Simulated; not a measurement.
# Relaxation around Sr on the Li site in LiF

Sr on the Li site in LiF, a crystal with space group Fm3̄m: neutral, in a supercell of 54 atoms whose total spin moment was set to 1 μB. The atoms were relaxed with PBEsol.

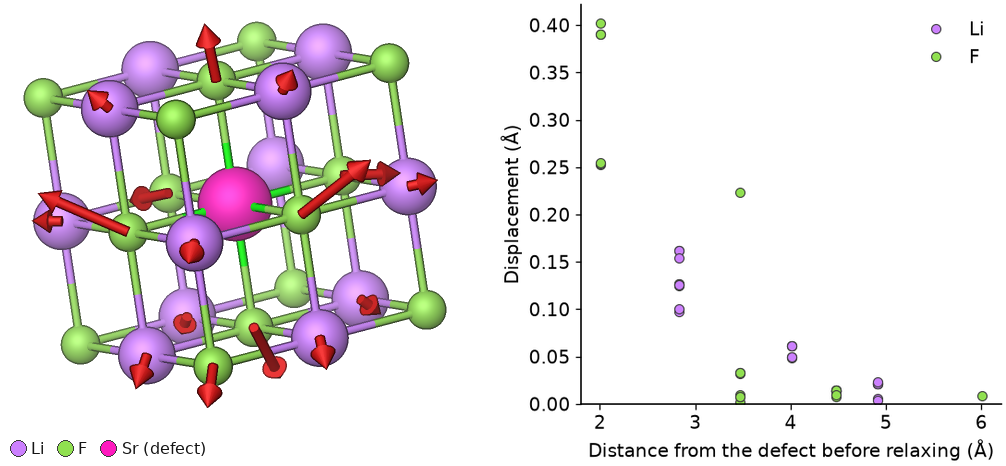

Left: the surroundings of the defect before relaxing, with arrows 4 times as long as the displacements. Right: how far each other atom moves.

The nearest neighbours of the Sr atom are six F. Their distance from it grows from 2.00 to 2.28 Å on average. The largest displacement of another atom is 0.40 Å; beyond 4.2 Å, half the shortest distance between a defect and its periodic image, no atom moves by more than 0.03 Å.

The run (relaxation of atoms, PBEsol, spin-polarised, SrLi26F27, 54 atoms, k-mesh 1×1×1, cutoff 420 eV) took 2.9 min on 4 threads of Arm Neoverse V1, shared host.
